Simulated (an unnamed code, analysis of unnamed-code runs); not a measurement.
# KAsF6 (R-3), nudged elastic band: V_F hop (2.5 Å) (q = +1), part 3 of 3

How high is the barrier when F changes place in KAsF6 (R-3)? The case: V_F hop (2.5 Å), charge +1, in a cell of 64 host atoms with 1 F taken out.

unnamed code; plane-wave PAW DFT, PBEsol; nudged elastic band between two relaxed defect structures at fixed charge in a uniform background.

So far: Starting point; Relaxation of the start point, charge +1; Relaxation of the end point, charge +1.

## Step 4: Nudged elastic band, charge +1

3 movable images are laid between the ends on a pair-potential path, which keeps atoms from colliding in the first guess. Each image feels the true force across the path and a spring force along it. The highest image is set to climb to the top of the path.

This step: plane-wave PAW DFT, PBEsol; nudged elastic band between two relaxed defect structures at fixed charge in a uniform background.

The input, qp1.neb/input.yaml:

```yaml
crystal:
  lattice:
    - [7.45954643, 4.30677114, 4.82164647]
    - [-7.45954643, 4.30677114, 4.82164647]
    - [0.0, -8.61354228, 4.82164647]
  atoms:
    - { symbol: K, position: [0.24507984, 0.24176412, 0.2336412] }
    - { symbol: As, position: [0.00262191, 0.00411002, 0.0028473] }
    - { symbol: F, position: [0.13848432, 0.46667614, 0.11591026] }
    - { symbol: F, position: [0.11091147, 0.13694189, 0.4673669] }
    - { symbol: F, position: [0.03725825, 0.3847039, 0.36547631] }
    - { symbol: F, position: [0.38259276, 0.35980858, 0.02627786] }
    - { symbol: F, position: [0.35815972, 0.04109082, 0.38054199] }
    - { symbol: F, position: [0.46323626, 0.11501618, 0.13550562] }
    - { symbol: K, position: [0.23711243, 0.24203144, 0.75960403] }
    - { symbol: As, position: [-0.00273754, -0.0026101, 0.50137072] }
    - { symbol: F, position: [0.13987977, 0.46002871, 0.61665985] }
    - { symbol: F, position: [0.10965729, 0.14536528, 0.96373415] }
    - { symbol: F, position: [0.03747034, 0.39190548, 0.86499236] }
    - { symbol: F, position: [0.35874641, 0.03808247, 0.88571692] }
    - { symbol: F, position: [0.45680442, 0.12237618, 0.62920583] }
    - { symbol: K, position: [0.23978913, 0.76749444, 0.24048331] }
    - { symbol: As, position: [-0.00165676, 0.50244227, 0.00385981] }
    - { symbol: F, position: [0.14534064, 0.96782184, 0.11010506] }
    - { symbol: F, position: [0.11262407, 0.6343113, 0.46453324] }
    - { symbol: F, position: [0.03464926, 0.8876781, 0.36029005] }
    - { symbol: F, position: [0.39099435, 0.86352696, 0.03678249] }
    - { symbol: F, position: [0.35354606, 0.45136108, 0.46622567] }
    - { symbol: F, position: [0.45229144, 0.60686872, 0.13784059] }
    - { symbol: K, position: [0.23970849, 0.75595625, 0.756864] }
    - { symbol: As, position: [0.0003845, 0.49697277, 0.50458649] }
    - { symbol: F, position: [0.1346708, 0.9559605, 0.61201828] }
    - { symbol: F, position: [0.10810312, 0.64327024, 0.9662647] }
    - { symbol: F, position: [0.03846465, 0.89509129, 0.86123092] }
    - { symbol: F, position: [0.3856635, 0.86742918, 0.53514048] }
    - { symbol: F, position: [0.35913479, 0.54392631, 0.88346258] }
    - { symbol: F, position: [0.51047853, 0.62112255, 0.63626504] }
    - { symbol: K, position: [0.7612649, 0.24337579, 0.24417463] }
    - { symbol: As, position: [0.50009399, 0.00285101, -0.00358388] }
    - { symbol: F, position: [0.6322423, 0.46175567, 0.10763067] }
    - { symbol: F, position: [0.60850003, 0.14302945, 0.45423785] }
    - { symbol: F, position: [0.53772033, 0.38652752, 0.3521572] }
    - { symbol: F, position: [0.88861509, 0.36172069, 0.04143202] }
    - { symbol: F, position: [0.85978677, 0.03854532, 0.39042394] }
    - { symbol: F, position: [0.96676177, 0.11268127, 0.14463415] }
    - { symbol: K, position: [0.75860896, 0.23826465, 0.76006934] }
    - { symbol: As, position: [0.49699201, 0.00569816, 0.49508323] }
    - { symbol: F, position: [0.63898183, 0.43314455, 0.5976667] }
    - { symbol: F, position: [0.60930063, 0.14219496, 0.95620877] }
    - { symbol: F, position: [0.53664385, 0.39723773, 0.85401932] }
    - { symbol: F, position: [0.88943465, 0.35876071, 0.54446391] }
    - { symbol: F, position: [0.85962156, 0.04029213, 0.89570588] }
    - { symbol: F, position: [0.95961466, 0.10672306, 0.64260831] }
    - { symbol: K, position: [0.75661168, 0.76137789, 0.23407197] }
    - { symbol: As, position: [0.4954253, 0.50254966, -0.00402319] }
    - { symbol: F, position: [0.64168601, 0.96729502, 0.10690683] }
    - { symbol: F, position: [0.59918468, 0.63766728, 0.42306745] }
    - { symbol: F, position: [0.53578663, 0.89069221, 0.3592904] }
    - { symbol: F, position: [0.89534909, 0.86245788, 0.04149684] }
    - { symbol: F, position: [0.858808, 0.53376279, 0.39446076] }
    - { symbol: F, position: [0.95914989, 0.61291164, 0.14299404] }
    - { symbol: K, position: [0.763827, 0.76844453, 0.77095161] }
    - { symbol: As, position: [0.52803058, 0.50491397, 0.49447822] }
    - { symbol: F, position: [0.6349688, 0.97097466, 0.61037509] }
    - { symbol: F, position: [0.60795275, 0.64574771, 0.96636004] }
    - { symbol: F, position: [0.53751703, 0.89081917, 0.85739636] }
    - { symbol: F, position: [0.88340466, 0.85795475, 0.53593602] }
    - { symbol: F, position: [0.85835291, 0.53891061, 0.89231244] }
    - { symbol: F, position: [0.96255379, 0.61044552, 0.64265583] }
total_charge: 1
basis:
  ecutwfc: 420
  xc_grid: 2
hamiltonian:
  xc: pbesol
kpoints:
  mp_grid: { grid: [1, 1, 1] }
scf:
  occupations: { method: fixed }
  max_iter: 60
output:
  forces: true
neb:
  images: 3
  f_tol: 0.03
  climbing: true
  initial_path: idpp
  max_iterations: 45
  order_check: false
  final_atoms:
    - { symbol: K, position: [0.23223064, 0.24722027, 0.24057837] }
    - { symbol: As, position: [0.00098385, 0.0052259, 0.00303881] }
[... 4 atom lines left out ...]
    - { symbol: F, position: [0.36369515, 0.03977931, 0.38338177] }
    - { symbol: F, position: [0.46547494, 0.11416218, 0.13600555] }
[... 6 atom lines left out ...]
    - { symbol: F, position: [0.46260027, 0.11519575, 0.63301744] }
[... 6 atom lines left out ...]
    - { symbol: F, position: [0.35068779, 0.54032443, 0.38496396] }
[... 8 atom lines left out ...]
    - { symbol: F, position: [0.42162426, 0.60270025, 0.63612993] }
[... 3 atom lines left out ...]
    - { symbol: F, position: [0.61490668, 0.1424069, 0.45890712] }
    - { symbol: F, position: [0.46437041, 0.35621551, 0.45069972] }
[... 4 atom lines left out ...]
    - { symbol: As, position: [0.50274212, 0.00291392, 0.4957826] }
    - { symbol: F, position: [0.6345889, 0.51336094, 0.61996873] }
[... 8 atom lines left out ...]
    - { symbol: F, position: [0.59627733, 0.6411971, 0.43143533] }
[... 5 atom lines left out ...]
    - { symbol: As, position: [0.49286286, 0.53083277, 0.50359762] }
[... 5 atom lines left out ...]
    - { symbol: F, position: [0.9650483, 0.61022612, 0.64492212] }
```

The run is started by

```console
> dft run input.yaml --threads 4 --pin off --max-ram 7536MiB --backend cpu --events-out ev --progress --plain --runs-dir out
```

Numbers of over 12 decimals in the logs are rounded to 6 here.

What it wrote:

```text
[...]
Warning: neb: disabling space-group detection — the band's intermediate images generally break the endpoint symmetry, so no spatial operation reduces the k-mesh or symmetrises the density, except that a semilocal band can use its path's symmetry ahead of [...]
[...]
parallel-image band execution: 3 concurrent image workers
NEB image 0
Crystal: 63 atoms, lattice volume = 929.417 Å³
Basis set: ecut = 420 eV, 18215 PW (Γ), exchange–correlation on 144×144×144 points (8 copies of the dense FFT grid, shifted against one another)
Bands: 323, of which v1, the nominal top of the filled ones, is band 260 counted from 1 (259 counted from 0)
Symmetry: 1 space group operations
k-points: 1
[...]
SCF iter   1: F=—  HF=-88279.140822 eV  |F-HF|=—  |Δ(HF+E_count)|=         —  Δρ=8.91e-3  dr2=6.49e-1  ethr=1.77e-3  ⟨swp⟩=5.0  Hψ=1148  notcnv=0  defer=58
[...]
SCF iter  10: F=-88278.927458 eV  HF=-88278.927458 eV  |F-HF|=3.12e-8  |Δ(HF+E_count)|=   1.07e-7  Δρ=1.31e-6  dr2=2.04e-8  ethr=1.92e-11  ⟨swp⟩=4.0  Hψ=889  notcnv=0
SCF 1 converged in 10 iterations: F = -88278.927458 eV  dr2 = 2.04e-8
[...]
NSCF: frozen V_eff on 1 k-points
NEB image 4
SCF iter   1: F=—  HF=-88279.140903 eV  |F-HF|=—  |Δ(HF+E_count)|=         —  Δρ=8.91e-3  dr2=6.50e-1  ethr=1.77e-3  ⟨swp⟩=5.0  Hψ=1148  notcnv=0  defer=58
[...]
SCF iter  10: F=-88278.927466 eV  HF=-88278.927466 eV  |F-HF|=3.17e-8  |Δ(HF+E_count)|=   1.09e-7  Δρ=1.32e-6  dr2=2.07e-8  ethr=1.92e-11  ⟨swp⟩=4.0  Hψ=889  notcnv=0
SCF 2 converged in 10 iterations: F = -88278.927466 eV  dr2 = 2.07e-8
[...]
NEB end point (image 0): max|allowed force component| = 3.502e-3 eV/Å (the criterion of neb.relax_end_points is 1.000e-2)
NEB end point (image 4): max|allowed force component| = 1.332e-2 eV/Å (the criterion of neb.relax_end_points is 1.000e-2)
NEB image 1
SCF iter   1: F=—  HF=-88278.992247 eV  |F-HF|=—  |Δ(HF+E_count)|=         —  Δρ=8.90e-3  dr2=6.50e-1  ethr=1.77e-3  ⟨swp⟩=5.0  Hψ=1150  notcnv=0  defer=58
[...]
SCF iter  10: F=-88278.778377 eV  HF=-88278.778377 eV  |F-HF|=3.80e-8  |Δ(HF+E_count)|=   1.51e-7  Δρ=1.40e-6  dr2=2.37e-8  ethr=1.92e-11  ⟨swp⟩=4.0  Hψ=896  notcnv=0
SCF 3 converged in 10 iterations: F = -88278.778377 eV  dr2 = 2.37e-8
NEB image 2
SCF iter   1: F=—  HF=-88278.870053 eV  |F-HF|=—  |Δ(HF+E_count)|=         —  Δρ=8.93e-3  dr2=6.59e-1  ethr=1.77e-3  ⟨swp⟩=4.0  Hψ=1154  notcnv=0  defer=58
[...]
SCF iter  10: F=-88278.651476 eV  HF=-88278.651476 eV  |F-HF|=4.32e-8  |Δ(HF+E_count)|=   2.27e-7  Δρ=1.59e-6  dr2=2.92e-8  ethr=1.92e-11  ⟨swp⟩=4.0  Hψ=957  notcnv=0
SCF 4 converged in 10 iterations: F = -88278.651476 eV  dr2 = 2.92e-8
NEB image 3
SCF iter   1: F=—  HF=-88278.983789 eV  |F-HF|=—  |Δ(HF+E_count)|=         —  Δρ=8.94e-3  dr2=6.60e-1  ethr=1.77e-3  ⟨swp⟩=4.0  Hψ=1152  notcnv=0  defer=58
[...]
SCF iter  10: F=-88278.765297 eV  HF=-88278.765297 eV  |F-HF|=4.13e-8  |Δ(HF+E_count)|=   1.94e-7  Δρ=1.54e-6  dr2=2.75e-8  ethr=1.92e-11  ⟨swp⟩=4.0  Hψ=909  notcnv=0
SCF 5 converged in 10 iterations: F = -88278.765297 eV  dr2 = 2.75e-8
NEB iter   1: max|band force component| = 1.714e0 eV/Å  barrier→ = 0.2760 eV  barrier← = 0.2760 eV  Δτ_max = 0.1857 Å  (50 SCF iters)
[...]
NEB iter   2: max|band force component| = 9.609e-1 eV/Å  barrier→ = 0.1234 eV  barrier← = 0.1234 eV  Δτ_max = 0.1342 Å  (27 SCF iters)
[...]
NEB iter   3: max|band force component| = 1.676e-1 eV/Å  barrier→ = 0.0783 eV  barrier← = 0.0783 eV  CI = image 2  Δτ_max = 0.0477 Å  (27 SCF iters)
[...]
NEB iter   4: max|band force component| = 8.842e-2 eV/Å  barrier→ = 0.0707 eV  barrier← = 0.0707 eV  CI = image 2  Δτ_max = 0.0358 Å  (27 SCF iters)
[...]
NEB iter   5: max|band force component| = 7.191e-2 eV/Å  barrier→ = 0.0691 eV  barrier← = 0.0691 eV  CI = image 2  Δτ_max = 0.1036 Å  (21 SCF iters)
[...]
NEB iter   6: max|band force component| = 7.471e-2 eV/Å  barrier→ = 0.0686 eV  barrier← = 0.0686 eV  CI = image 2  Δτ_max = 0.0219 Å  (24 SCF iters)
[...]
NEB iter   7: max|band force component| = 2.420e-2 eV/Å  barrier→ = 0.0684 eV  barrier← = 0.0684 eV  CI = image 2  Δτ_max = 0.0000 Å  (21 SCF iters)
SCF converged after 7 iterations
Free energy (F): -88278.859026 eV
[...]
Internal energy: -88278.859026 eV  (E = F + TS)
E sigma→0 (E₀):  -88278.859026 eV
Fermi energy:    0.545385 eV
[...]
--- Forces (eV/Å), atoms counted from 1 ---
  atom   1  K     -0.00074843     0.00101618     0.00004836
  atom   2  As    -0.00138422     0.00194383     0.00668875
  [... 4 atoms left out ...]
  atom   7  F     -0.00015773    -0.00066559    -0.00119013
  [... 7 atoms left out ...]
  atom  15  F     -0.00024460    -0.00036860    -0.00053870
  [... 6 atoms left out ...]
  atom  22  F      0.00182097    -0.00021906    -0.00227582
  [... 8 atoms left out ...]
  atom  31  F     -0.00139245     0.00009349    -0.00147999
  [... 3 atoms left out ...]
  atom  35  F     -0.00061744    -0.00110771    -0.00126712
  atom  36  F     -0.00217394    -0.00005778    -0.00209800
  [... 5 atoms left out ...]
  atom  42  F      0.00123228    -0.00031134    -0.00075441
  [... 8 atoms left out ...]
  atom  51  F      0.00076322    -0.00194791    -0.00325520
  [... 5 atoms left out ...]
  atom  57  As    -0.00041577     0.00291762     0.01157291
  [... 6 atoms left out ...]
  max |Σ_I F_I| component: 3.80e-5 eV/Å
--- Band table (eV) ---
[...]
this run last wrote the band of iteration 7 to <dir>
--- NEB band (5 images, 7 band iterations, 197 SCF iterations) ---
  forward barrier  = 0.068432 eV
  backward barrier = 0.068441 eV
  climbing image's point = of an order that was not read
  energies are F+E_penalty+E_count in eV, relative to image 0
  image     s (Å)  Δ vs image 0  max|band force component| (eV/Å)
      0    0.0000      0.000000                                 —
      1    0.6842      0.019818                          1.896e-2
  *   2    1.3684      0.068432                          1.158e-2
      3    2.1004      0.017528                          2.420e-2
      4    2.8324     -0.000009                                 —
  climbing-image geometry (image 2):
  cell:  # Å, volume = 929.4175 Å³
    - [7.45954643, 4.30677114, 4.82164647]
    - [-7.45954643, 4.30677114, 4.82164647]
    - [0.0, -8.61354228, 4.82164647]
  atoms:
    - { symbol: K, position: [0.236713, 0.243863, 0.236679] }
    - { symbol: As, position: [-0.000420, 0.001821, 0.001750] }
    - { symbol: F, position: [0.135633, 0.464778, 0.114308] }
    - { symbol: F, position: [0.112092, 0.139587, 0.469206] }
    - { symbol: F, position: [0.032931, 0.384115, 0.361156] }
    - { symbol: F, position: [0.379832, 0.358395, 0.033536] }
    - { symbol: F, position: [0.361080, 0.046501, 0.383287] }
    - { symbol: F, position: [0.463309, 0.113766, 0.136229] }
    - { symbol: K, position: [0.236909, 0.240869, 0.765013] }
    - { symbol: As, position: [-0.001171, -0.000694, 0.502916] }
    - { symbol: F, position: [0.144557, 0.459950, 0.608553] }
    - { symbol: F, position: [0.106639, 0.144010, 0.964096] }
    - { symbol: F, position: [0.036200, 0.392403, 0.862918] }
    - { symbol: F, position: [0.357614, 0.035169, 0.886906] }
    - { symbol: F, position: [0.457922, 0.122116, 0.632899] }
    - { symbol: K, position: [0.240449, 0.764718, 0.243256] }
    - { symbol: As, position: [-0.003848, 0.501492, 0.002449] }
    - { symbol: F, position: [0.141807, 0.966458, 0.110346] }
    - { symbol: F, position: [0.107576, 0.635208, 0.459263] }
    - { symbol: F, position: [0.037112, 0.890512, 0.361695] }
    - { symbol: F, position: [0.389630, 0.861948, 0.039585] }
    - { symbol: F, position: [0.348982, 0.519902, 0.408617] }
    - { symbol: F, position: [0.451563, 0.605911, 0.144736] }
    - { symbol: K, position: [0.237766, 0.755637, 0.757892] }
    - { symbol: As, position: [-2.3822484173874336e-5, 0.496694, 0.502493] }
    - { symbol: F, position: [0.136510, 0.958440, 0.613660] }
    - { symbol: F, position: [0.106096, 0.643070, 0.966584] }
    - { symbol: F, position: [0.037238, 0.893295, 0.860759] }
    - { symbol: F, position: [0.384209, 0.868257, 0.533575] }
    - { symbol: F, position: [0.359633, 0.542289, 0.890236] }
    - { symbol: F, position: [0.469925, 0.612107, 0.636212] }
    - { symbol: K, position: [0.758456, 0.242251, 0.243987] }
    - { symbol: As, position: [0.499113, 0.000136, -0.002253] }
    - { symbol: F, position: [0.628918, 0.458060, 0.118093] }
[...]
- { symbol: K, position: [0.755870, 0.239790, 0.756856] }
    - { symbol: As, position: [0.497757, 0.007033, 0.497156] }
[...]
- { symbol: K, position: [0.759627, 0.763213, 0.236814] }
    - { symbol: As, position: [0.494427, 0.500066, 0.003810] }
[...]
- { symbol: F, position: [0.855388, 0.532480, 0.396142] }
    - { symbol: F, position: [0.955937, 0.610612, 0.141909] }
    - { symbol: K, position: [0.761534, 0.760030, 0.770842] }
    - { symbol: As, position: [0.513963, 0.521777, 0.491820] }
    - { symbol: F, position: [0.633436, 0.967706, 0.612119] }
    - { symbol: F, position: [0.609112, 0.641739, 0.974478] }
    - { symbol: F, position: [0.535228, 0.886160, 0.859243] }
    - { symbol: F, position: [0.885592, 0.859150, 0.536852] }
    - { symbol: F, position: [0.856493, 0.538516, 0.890624] }
    - { symbol: F, position: [0.966975, 0.609398, 0.643766] }
```

The job ended after 3.6 min (4 threads of Arm Neoverse V1, shared host; peak memory 2.9 GiB; 11 min of CPU time).

Reading the cycles: dr2 is the Hartree energy of the density residual (eV), the measure of convergence; HF is the Harris–Foulkes estimate of the energy, which meets the free energy F at convergence.

The path, image by image:

```
image  path (Å)  energy (eV)      F36: x, y, z (Å)
    0     0.000       0.0000   1.128, 0.947, 6.154
    1     0.684       0.0198   1.068, 0.888, 6.164
    2     1.368       0.0684   1.049, 0.600, 6.113
    3     2.100       0.0175   0.961, 0.173, 6.095
    4     2.832       0.0000  0.807, -0.348, 6.130
```

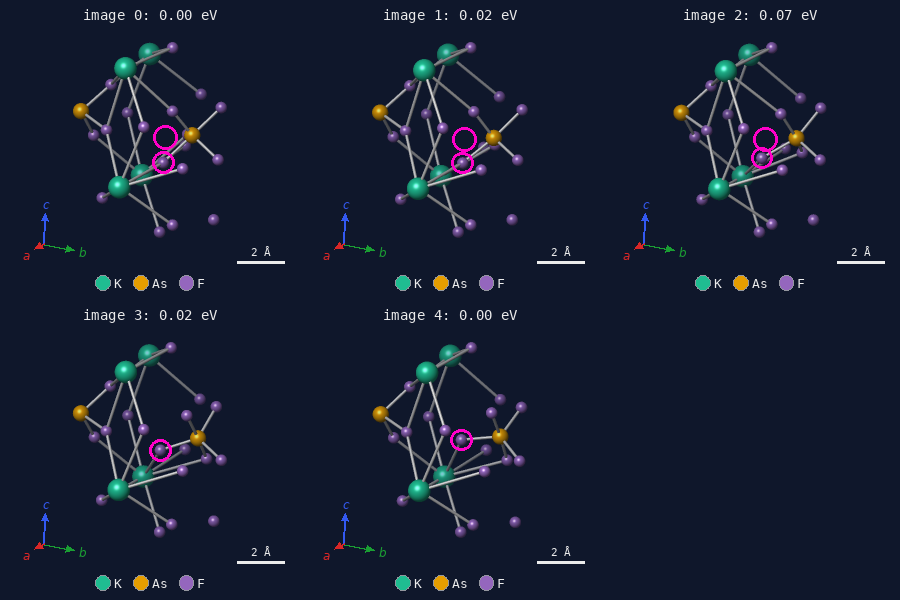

Images along the path; F36 is ringed. A ring with no atom in it marks the middle of the ideal hop. Bonds to atoms that aren't drawn are left out.

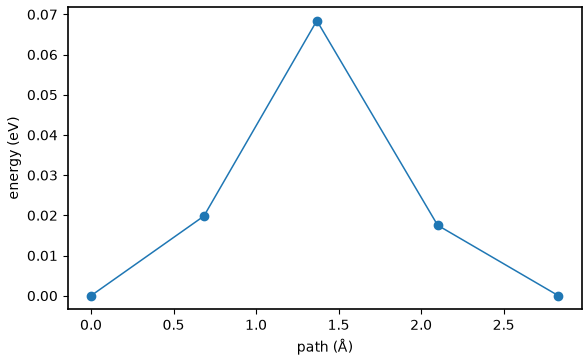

Energy along the path.

This step gave:

* free energy: -88278.8590 eV
* barrier forward: 0.06843 eV
* barrier backward: 0.06844 eV
* end less start: -8.66e-6 eV
* hop length: 1.335 Å

Track of the atom that was set to move:

```
image  x (Å)   y (Å)  z (Å)  nearest neighbour  distance (Å)
    0  1.128   0.947  6.154                 As         1.718
    1  1.068   0.888  6.164                 As         1.716
    2  1.049     0.6  6.113                 As         1.713
    3  0.961   0.173  6.095                 As         1.701
    4  0.807  -0.348   6.13                 As         1.699
```

The band met its tolerance of 0.03 eV/Å after 7 iterations, with image 2 on top (the start counts as 0). F36, which moves farthest between the ends, has 1 As at 1.72 Å nearest at the start and 1 As at 1.71 Å at the top.

## Step 5: Summary of results

* barrier forward: 0.07 eV
* barrier backward: 0.07 eV
* end less start: 0.00 eV
* hop length: 1.33 Å
* band iterations, as the log counts them: 7

**Reading.** The top of the band lies 0.07 eV above the start and 0.07 eV above the end. The order of the top as a saddle was not checked for all atoms, so a bent path could be lower. No image-charge correction is applied; it largely cancels along a path if the charge stays localised alike. Keep in mind: sampling at the zone centre alone can move energies of charged and open-shell states by tenths of an eV or more in cells of this size.

[Logs are printed without paths, hosts, clocks, repeated set-up lines and the standing remarks that a program may print on its own settings, such as how far it seeks lower states.]

[Hosts, paths, dates, database ids (printed as entryN), source tags and the programs' standing remarks are cut or masked in the printed files.]
